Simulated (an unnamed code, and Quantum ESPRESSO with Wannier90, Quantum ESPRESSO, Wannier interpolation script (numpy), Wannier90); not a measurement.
## FeCo: Hall conductivities by two programs

The same cell of FeCo goes through two programs. Which numbers are robust?

Method: PBEsol, plane waves, spinors with spin–orbit coupling; Wannier interpolation, in the unnamed code, and Quantum ESPRESSO with Wannier90.

## Step 1: Starting point

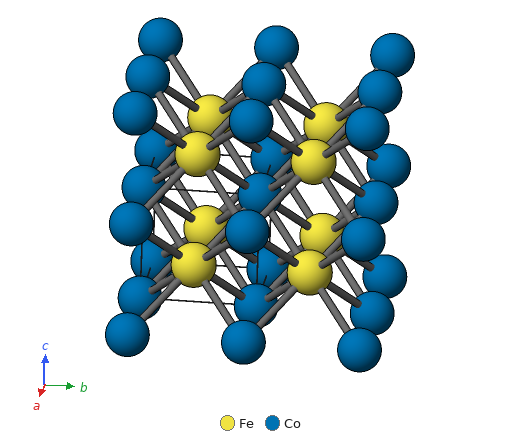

The cell as given, slightly off an axis (iron yellow, cobalt blue). 2×2×2 cells are drawn. Some periodic images of atoms are drawn too.

The cell is taken from the Crystallography Open Database. 

## Step 2: SCF on spinors, the unnamed code

Without spin–orbit coupling the anomalous Hall conductivity of a collinear magnet vanishes, so the run uses two-component states. It also sets the energy scale for the windows of the Wannier step. With the coupling on, the direction of the moments lowers the symmetry and decides which components may be finite. A path through the zone is solved too, as a test for the model.

Starting order: parallel moments, majority spin along (0.00, 0.00, 1.00).

input.yaml

```yaml
crystal:
  lattice:
    - [2.857, 0.0, 0.0]
    - [0.0, 2.857, 0.0]
    - [0.0, 0.0, 2.857]
  atoms:
    - { symbol: Fe, position: [0.5, 0.5, 0.5], spin: 2.8, spin_axis: [0.0, 0.0, 1.0] }
    - { symbol: Co, position: [0.0, 0.0, 0.0], spin: 1.8, spin_axis: [0.0, 0.0, 1.0] }
kpoints:
  mp_grid: { grid: [7, 7, 7] }
  band_path:
    path:
      - [0.0, 0.0, 0.0]
      - [0.0, 0.5, 0.0]
      - [0.5, 0.5, 0.0]
      - [0.0, 0.0, 0.0]
      - [0.5, 0.5, 0.5]
      - [0.0, 0.5, 0.0]
    npoints: 15
scf:
  occupations: { method: fermi_dirac, width: 0.05 }
  n_extra_bands: 21
  max_iter: 120
hamiltonian:
  xc: pbesol
  pseudopotentials: { kind: nc_fr }
magnetization:
  noncollinear: true
  spin_orbit: true
basis:
  ecutwfc: 1040.0
output:
  write_bands: true
  eigenvalues: true
checkpoint:
  write: ck
```

On the command line:

```sh
dft run input.yaml --threads 4 --pin off --max-ram 8192MiB --backend cpu --events-out ev --progress --plain --runs-dir out
```

Numbers of over 12 decimals in the logs are rounded to 6 here.

Log:

```text
Warning: basis.ecutwfc = 1040 eV is below the records' recommended 1306.14654 eV, and the density's cutoff is lower with it unless basis.ecutrho_ratio is high enough to keep the records' density cutoff: compare with a run at a higher cutoff
scf.n_extra_bands = 21 over 33 filled bands (N_el = 33.0): the run solves 54 bands
Engine: dft, x86_64-unknown-linux-gnu
Pseudopotentials: kind: nc_fr
[...]
k-point 0: bands = [... 29 lower, 17.1170, 17.1899, 17.2312, 17.2698, 18.9668, 18.9680, 19.7473, 19.7861, ... 17 higher]
  k-point 1: bands = [... 29 lower, 17.0379, 17.0872, 17.1278, 17.1934, 18.7568, 19.0447, 19.3496, 19.4255, ... 17 higher]
  k-point 2: bands = [... 29 lower, 16.8017, 17.0220, 17.0868, 17.4748, 18.1603, 18.5860, 18.6596, 19.2139, ... 17 higher]
  k-point 39: bands = [... 29 lower, 16.2949, 16.3469, 16.3566, 18.7435, 18.7459, 19.6532, 19.6554, 22.5107, ... 17 higher]
[key lines of the parts left out:]
SCF converged after 17 iterations
Magnetization: |M| = 4.5422 μB,  M = (+0.0000, +0.0000, +4.5422) μB
Free energy (F): -7564.900480 eV
Fermi energy:    18.200665 eV
```

Wall time 68 s (4 threads of Intel Xeon at 2.50GHz (Skylake/Cascade Lake), shared host); peak memory 0.66 GiB.

Numbers from this step:

* Fermi energy: 18.20 eV
* magnetization: 4.542 μB

The run ends ferromagnetic, in the typed pattern.

The cutoff lies under the one recommended for these potentials, to save time; total energies need not be converged at it.

## Step 3: The Wannier set

Hall sums need up to millions of k-points, far too many to solve directly. Wannier functions carry the Hamiltonian from a coarse mesh to any point. States in the frozen window are kept exactly on the mesh, and the wide outer window gives the s and p orbitals states to project on.

Trial orbitals: Fe 4s, Fe 4p, Fe 3d, Co 4s, Co 4p and Co 3d (36 spinor functions). The windows are counted from the Fermi energy of the run before: outer to 48.0 eV above it, frozen to 3.0 eV.

input.yaml, the sections that differ from step 2:

```yaml
kpoints:
  mp_grid: { grid: [7, 7, 7] }
checkpoint:
  read: ck
  post_process_only: true
output:
  wannier:
    kmesh: [5, 5, 5]
    projections:
      - { species: Fe, l: s, shell: 4 }
      - { species: Fe, l: p, shell: 4 }
      - { species: Fe, l: d, shell: 3 }
      - { species: Co, l: s, shell: 4 }
      - { species: Co, l: p, shell: 4 }
      - { species: Co, l: d, shell: 3 }
    seedname: w
    disentanglement:
      window: [8.92, 66.2]
      frozen_window: [8.92, 21.2]
      conv_tol: 1.0e-07
      mix: 1.0
    minimise: true
    conv_tol: 1.0e-05
    max_iter: 1500
    write_tb: true
    ahc: { kmesh: [15, 15, 15], sigma_tolerance_s_per_cm: 10.0 }
# crystal, scf, hamiltonian, magnetization, basis: as in step 2
```

Log:

```text
[...]
Fe: the file doesn't list 4p, so it is added from the neutral free atom
Co: the file doesn't list 4p, so it is added from the neutral free atom
[...]
Crystal: 2 atoms, lattice volume = 23.320 Å³
Basis set: ecut = 1040 eV, 1791 PW (Γ)
Bands: 54, of which v1, the nominal top of the filled ones, is band 33 counted from 1 (32 counted from 0)
Symmetry: 8 space group operations + 8 with time reversal
[...]
k-point 2: bands = [... 29 lower, 16.8017, 17.0220, 17.0868, 17.4748, 18.1603, 18.5860, 18.6596, 19.2139, ... 17 higher]
  k-point 39: bands = [... 29 lower, 16.2949, 16.3469, 16.3566, 18.7435, 18.7459, 19.6532, 19.6554, 22.5107, ... 17 higher]
Wannier search: line search 1 of at most 1500: gauge-dependent spread (as the search counts it) 12.6095815 Å², largest recent change 5.1e0 Å² and fall left 2.8e-2 Å² against conv_tol 1.0e-5 Å², 0 stops escaped
[key lines of the parts left out:]
Magnetization: |M| = 4.5422 μB,  M = (+0.0000, -0.0000, +4.5422) μB
Free energy (F): -7564.900480 eV
Fermi energy:    18.200665 eV
```

Run time: 4.4 min. Hardware: 4 threads; peak memory 1.4 GiB; 12 min of CPU time.

This step gave:

```yaml
gauge_invariant_spread: 20.04 Å²
total_spread: 24.78 Å²
line_searches_of_the_spread: 30
subspace_iterations: 45
mean_miss_of_frozen_states_between_mesh_points: 0.004658 eV
```

The run warns that some states missed the solver's threshold; the test on the path below shows whether that reached the model.

## Step 4: Sums over the zone

Now the model is summed over the zone. Several meshes show the convergence; the finer ones use the symmetry of the state to skip equivalent points.

A script picks the subspace from the projections, lowers the spread by a short descent, and takes spin and orbital operators from the orthonormalised projections. Pairs of states closer than 0.02 eV are damped in the spin and orbital sums (the key broadening serves the optics alone). Meshes are rounded to multiples of the Wannier mesh, and the results are averaged over the point group, which imposes its zeros and equalities. The tops of the windows are set anew from the energies on the Wannier mesh. Vectors are given as (σ_yz, σ_zx, σ_xy). The axis is that of the majority spin, which the programs print as a positive magnetization (up less down electrons); the magnetic moment of electrons points against their spin, so papers that count along it give the other sign.

berry.in

```
seed = w
model = projections
fermi_energy = 18.20066
temperature = 300
threads = 4
electrons = 17
moments = 0.000 0.000 2.729  0.000 -0.000 1.780
meshes = 35 35 35  75 75 75  110 110 110
reduce_mesh = true
outer_window = 8.92 66.08
frozen_window = 8.92 21.20
subspace_iterations = 15
spread_steps = 150
start = atomic
broadening = 0.2
plane = -0.5 -0.5 -0.0  1 0 0  0 1 0
plane_points = 61
node_window = 0.2
node_mesh = 14
tight_binding_limit = true
bands_file = bands.tsv
path = 0 0 0  0 0.5 0  0.5 0.5 0  0 0 0  0.5 0.5 0.5  0 0.5 0
check_window = 1.5
```

On the command line:

```sh
python berry.py berry.in
```

Log:

```text
Wannier interpolation of Berry-phase quantities

 bands 88, functions 36, k-points 125 (5 5 5), neighbours 6
 states in the outer window: 64 to 71; frozen: 20 to 24
 subspace: Omega_I = 20.0581 A^2 after 15 iterations; least singular value of the projections 7.31e-02; spread descent 46 steps; share on the trial orbitals 0.9891
 total spread 32.6675 A^2
   n      centre (A)                     spread (A^2)
   1    1.4285    1.4285    1.4285     1.3104
   2    1.4285    1.4285    1.4285     1.3091
   3    1.4285    1.4285    1.4285     1.4840
   4    1.4285    1.4285    1.4285     1.5431
   5    1.4285    1.4285    1.4285     1.4841
   6    1.4285    1.4285    1.4285     1.5432
[...]
sums are averaged over 16 operations of the point group (8 with time reversal)
 Fermi level of the model for 17 electrons at 300 K: 18.2179 eV (+17 meV from the typed one)

 bands on the path within 1.5 eV of the Fermi level: miss against the run's own, r.m.s. 5.9 meV, largest 39 meV (1204 levels)
 model ready after 124 s

 anomalous Hall conductivity at the Fermi level (S/cm)
   mesh            T = 0: yz          zx          xy    |  T: yz          zx          xy       seconds   points summed
   35   35   35          0.0         0.0      -258.9  |         0.0         0.0      -267.1     128.3     42875
   75   75   75          0.0         0.0      -288.3  |         0.0         0.0      -290.3     116.3     36000
  110  110  110          0.0         0.0      -272.9  |         0.0         0.0      -289.0     354.9    117000
 mesh 35 35 35: spin Hall z:xy x:yz y:zx       1.7     590.7     613.4; orbital    2132.4    2057.0    2039.7; Nernst   0.000   0.000   0.254
 mesh 75 75 75: spin Hall z:xy x:yz y:zx      -3.1     501.9     610.6; orbital    2107.6    2061.4    2019.0; Nernst   0.000   0.000   0.342
 mesh 110 110 110: spin Hall z:xy x:yz y:zx      -1.7     515.7     620.0; orbital    2122.5    2076.7    2033.4; Nernst   0.000   0.000   0.364
 without the off-diagonal position elements, mesh 75 75 75, at T:         0.0         0.0      -285.9
 largest part removed by the averaging on the shifted mesh 35 35 35 (noise of model and mesh): ahc 1, shc 81, ohc 34

 at the Fermi level, T = 300 K: states below 17.000, density of states 1.354 /eV a cell
 anomalous Nernst conductivity yz zx xy (A/(m K)):     0.000     0.000     0.364
 plasma energies xx yy zz (eV):    6.235    6.235    6.164
 spin moment of the model (muB):    0.000    0.000    4.600
 orbital moment about the atoms (muB):   0.0000   0.0000   0.1424
 spin Hall conductivity ((hbar/e) S/cm); rows current, columns field
   x         0.0        0.0        0.0
             0.0        0.0      515.7
             0.0     -620.0        0.0
   y         0.0        0.0     -515.7
             0.0        0.0        0.0
           620.0        0.0        0.0
   z         0.0       -1.7        0.0
             1.7        0.0        0.0
             0.0        0.0        0.0
 orbital (atom-centred) Hall conductivity ((hbar/e) S/cm); rows current, columns field
   x         0.0        0.0        0.0
             0.0        0.0     2076.7
             0.0    -2033.4        0.0
   y         0.0        0.0    -2076.7
             0.0        0.0        0.0
          2033.4        0.0        0.0
   z         0.0     2122.5        0.0
         -2122.5        0.0        0.0
             0.0        0.0        0.0
[...]
curvature map on 61 x 61 points: largest |Omega| x y z (A^2)        0.0        0.0       28.4

 touching points of neighbouring bands within 0.2 eV: 5 found (14 s; the search isn't exhaustive)
    k (fractional)              lower band  E-EF (eV)  Chern number
  -0.0113   0.3787   0.0000       19      -0.020 line or unresolved
   0.3787  -0.0113   0.0000       19      -0.020 line or unresolved
  -0.0131   0.3698   0.0000       19       0.014 line or unresolved
   0.3698  -0.0131   0.0000       19       0.014 line or unresolved
   0.0000   0.0000   0.4461       20      -0.180 line or unresolved

 done after 827 s
```

Wall time 14 min (4 threads); peak memory 0.58 GiB; 40 min of CPU time.

The model follows the run's bands within 1.5 eV of the Fermi energy to 5.9 meV r.m.s. and 39 meV at worst, inside the 50 and 400 meV that were set as limits.

On the meshes from coarse to fine the Hall conductivity along the spin axis at 300 K reads -267, -290 and -289 S/cm. The last step changes it by under 1 %, so at the Fermi energy the sum has settled for this model.

On the meshes from coarse to fine the spin Hall component z:xy at 300 K reads 2, -3 and -2 (hbar/e) S/cm. The value is small, and the last step changes it by about 1.

T = 300 K, mesh [110, 110, 110]. Anomalous Hall conductivity, xy against shift of the Fermi energy, zero at the neutral filling:

| shift of the Fermi energy (eV) | anomalous Hall conductivity, xy (S/cm) |
| --- | --- |
| -1.4 | 360 |
| -1.2 | -393 |
| -1.0 | -297 |
| -0.8 | -227 |
| -0.6 | -141 |
| -0.4 | -125 |
| -0.2 | -219 |
| 0.0 | -289 |
| 0.2 | -47.9 |
| 0.4 | -783 |
| 0.6 | -314 |
| 0.8 | 249 |
| 1.0 | -1131 |
| 1.2 | -63.3 |
| 1.4 | 190 |

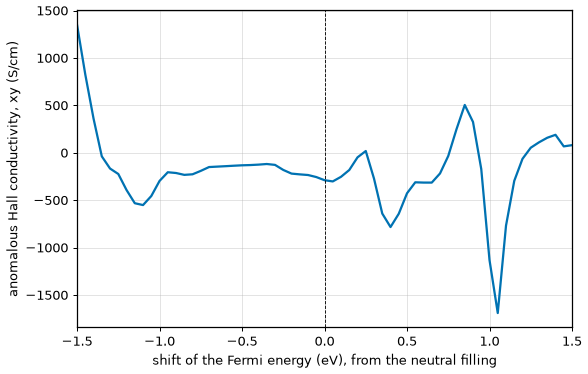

Anomalous Hall conductivity, xy against shift of the Fermi energy.

T = 300 K, mesh [110, 110, 110]. The spin Hall conductivity, z:xy by shift of the Fermi energy, zero at the neutral filling:

| shift of the Fermi energy (eV) | spin Hall conductivity, z:xy ((hbar/e) S/cm) |
| --- | --- |
| -1.50 | 212 |
| -1.25 | 93.2 |
| -1.00 | 202 |
| -0.75 | 64.9 |
| -0.50 | 25.1 |
| -0.25 | 6.3 |
| 0.00 | -1.70 |
| 0.25 | 144 |
| 0.50 | 68.5 |
| 0.75 | 465 |
| 1.00 | 103 |
| 1.25 | 99.7 |
| 1.50 | 232 |

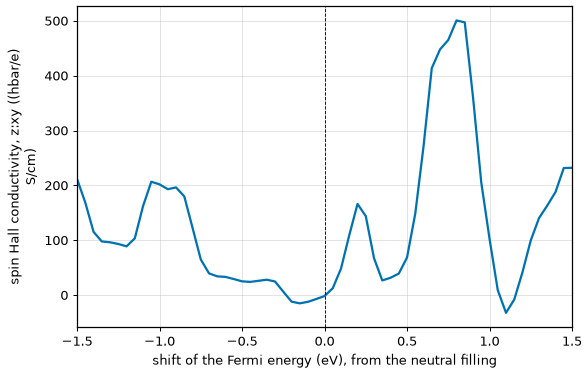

Spin Hall conductivity, z:xy against shift of the Fermi energy.

## Step 5: SCF on spinors, Quantum ESPRESSO

The second program starts from the same cell and the same pattern of moments (typed as fractions of the valence charge, somewhat larger).

Starting order: parallel moments, majority spin along (0.00, 0.00, 1.00).

scf.in

```
&control
  calculation = 'scf', prefix = 'w', outdir = './tmp', pseudo_dir = './pseudo'
/
&system
  ibrav = 0, nat = 2, ntyp = 2
  ecutwfc = 82
  occupations = 'smearing', smearing = 'fd', degauss = 0.003675
  nbnd = 55
  noncolin = .true., lspinorb = .true.
  starting_magnetization(1) = 0.262, angle1(1) = 0.0000, angle2(1) = 0.0000
  starting_magnetization(2) = 0.159, angle1(2) = 0.0000, angle2(2) = 0.0000
/
&electrons
  conv_thr = 1e-09, mixing_beta = 0.4, mixing_mode = 'plain', electron_maxstep = 100
/
CELL_PARAMETERS angstrom
 2.85700000 0.00000000 0.00000000
 0.00000000 2.85700000 0.00000000
 0.00000000 0.00000000 2.85700000
ATOMIC_SPECIES
 Fe 1.0 Fe.upf
 Co 1.0 Co.upf
ATOMIC_POSITIONS crystal
 Fe 0.50000000 0.50000000 0.50000000
 Co 0.00000000 0.00000000 0.00000000
K_POINTS automatic
 7 7 7 0 0 0
```

On the command line:

```sh
OMP_NUM_THREADS=1 mpirun -n 4 pw.x -nk 4 -in scf.in > scf.out
```

Log:

```text
[excerpt: banner, timings and solver notes left out]
Program PWSCF v.7.5 starts
     bravais-lattice index     =            0
     lattice parameter (alat)  =       5.3989  a.u.
     unit-cell volume          =     157.3719 (a.u.)^3
     number of atoms/cell      =            2
     number of atomic types    =            2
     number of electrons       =        33.00
     number of Kohn-Sham states=           55
[...]
Called by *egterg:
     Called by h_psi:
     General routines
     Parallel routines
=------------------------------------------------------------------------------=
   JOB DONE.
=------------------------------------------------------------------------------=
=------------------------------------------------------------------------------=
   JOB DONE.
=------------------------------------------------------------------------------=
[key lines of the parts left out:]
total magnetization       =     0.00    -0.00     4.54 Bohr mag/cell
!    total energy              =    -556.01885327 Ry
the Fermi energy is    18.2015 ev
convergence has been achieved in  12 iterations
```

This step gave:

```
Fermi energy           : 18.20 eV
magnetization          : 0, 0, 4.54 μB
absolute magnetization : 4.82 μB
```

The run ends ferromagnetic, in the typed pattern.

## Step 6: States on the Wannier mesh

This interface needs every point of a uniform mesh, without symmetry, and many empty states for the outer window.

nscf.in

```
&control
  calculation = 'nscf', prefix = 'w', outdir = './tmp', pseudo_dir = './pseudo', verbosity = 'low'
/
&system
  ibrav = 0, nat = 2, ntyp = 2
  ecutwfc = 82
  occupations = 'smearing', smearing = 'fd', degauss = 0.003675
  nbnd = 90
  noncolin = .true., lspinorb = .true.
  starting_magnetization(1) = 0.262, angle1(1) = 0.0000, angle2(1) = 0.0000
  starting_magnetization(2) = 0.159, angle1(2) = 0.0000, angle2(2) = 0.0000
  nosym = .true., noinv = .true.
/
&electrons
  conv_thr = 1e-09, mixing_beta = 0.4, mixing_mode = 'plain', electron_maxstep = 100, diago_full_acc = .true.
/
CELL_PARAMETERS angstrom
 2.85700000 0.00000000 0.00000000
 0.00000000 2.85700000 0.00000000
 0.00000000 0.00000000 2.85700000
ATOMIC_SPECIES
 Fe 1.0 Fe.upf
 Co 1.0 Co.upf
ATOMIC_POSITIONS crystal
 Fe 0.50000000 0.50000000 0.50000000
 Co 0.00000000 0.00000000 0.00000000
K_POINTS crystal
125
 0.0000000000 0.0000000000 0.0000000000 0.00800000
 0.0000000000 0.0000000000 0.2000000000 0.00800000
 0.0000000000 0.0000000000 0.4000000000 0.00800000
 ... (the rest of the uniform mesh)
```

On the command line:

```sh
OMP_NUM_THREADS=1 mpirun -n 4 pw.x -nk 4 -in nscf.in > nscf.out
```

Log:

```text
[excerpt: banner, timings and solver notes left out]
[banner, memory and clock lines left out]
     bravais-lattice index     =            0
     lattice parameter (alat)  =       5.3989  a.u.
     unit-cell volume          =     157.3719 (a.u.)^3
     number of atoms/cell      =            2
     number of atomic types    =            2
     number of electrons       =        33.00
     number of Kohn-Sham states=           90
     kinetic-energy cutoff     =      82.0000  Ry
     charge density cutoff     =     328.0000  Ry
[...]
new r_m :   0.3572 (alat units)  1.9287 (a.u.) for type    2
     The potential is recalculated from file :
     ./tmp/w.save/charge-density
     Starting wfcs are   40 randomized atomic wfcs +   50 random wfcs
     Band Structure Calculation
     End of band structure calculation
     Number of k-points >= 100: set verbosity='high' to print the bands.
     the Fermi energy is    18.1947 ev
     (compare with:    18.2015 eV, computed in scf)
     XML data file, pseudopotentials, collected wavefunctions
```

## Step 7: Overlaps, projections and spin matrices

Overlaps between neighbouring points give spreads and the position operator; the spin matrices serve the spin current.

pw2wan.in

```
&inputpp
  outdir = './tmp', prefix = 'w', seedname = 'w'
  write_mmn = .true., write_amn = .true., write_spn = .true., spn_formatted = .true.
/
```

On the command line:

```sh
OMP_NUM_THREADS=1 mpirun -n 4 pw2wannier90.x -in pw2wan.in > pw2wannier90.out
```

Log:

```text
[excerpt: banner, timings and solver notes left out]
[banner, memory and clock lines left out]
     Reading nscf_save data
     ./tmp/w.save/
     IMPORTANT: XC functional enforced from input :
     Exchange-correlation= PBESOL
                           (   1   4  10   8   0   0   0)
     Any further DFT definition will be discarded
     Please, verify this is what you really want
     Reading collected, re-writing distributed wavefunctions
      Spin CASE ( non-collinear )
  Wannier mode is: standalone
  -----------------
  *** Reading nnkp
  -----------------
[...]
0.500000    0.500000    0.500000  1  1  1    1.000000
[... cut ...]
  *** Compute  A projections
  Number of local k points =      125
  AMN calculated
  ---------------
  *** Compute  M
  ---------------
  Number of local k points =      125
  MMN calculated
  ------------------
  *** Compute  Spin
  ------------------
  Number of local k points =      125
  SPIN calculated
  *** Orbital terms are not computed
  *** SHC terms are not computed
  ----------------
  *** Write bands
  ----------------
  *** Plot info is not printed
  *** Parity info is not printed
  ------------
  *** Stop pp
  ------------
     Internal routines:
     Internal routines:
```

[end of part 1 of 2]

[Logs and program files are shortened in this print: banners, set-up blocks, solver, clock and traceback lines can be left out without a mark of their own.]

[Logs are printed without paths, hosts, clocks, repeated set-up lines and the standing remarks that a program may print on its own settings, such as how far it seeks lower states.]

[Hosts, paths, dates, database ids (printed as entryN), source tags and the programs' standing remarks are cut or masked in the printed files.]

[Where a cell is said to come from a database of computed structures, the database is the Materials Project.]

[Lattice constants of own cells that a recipe calls measured were typed without a cited source.]
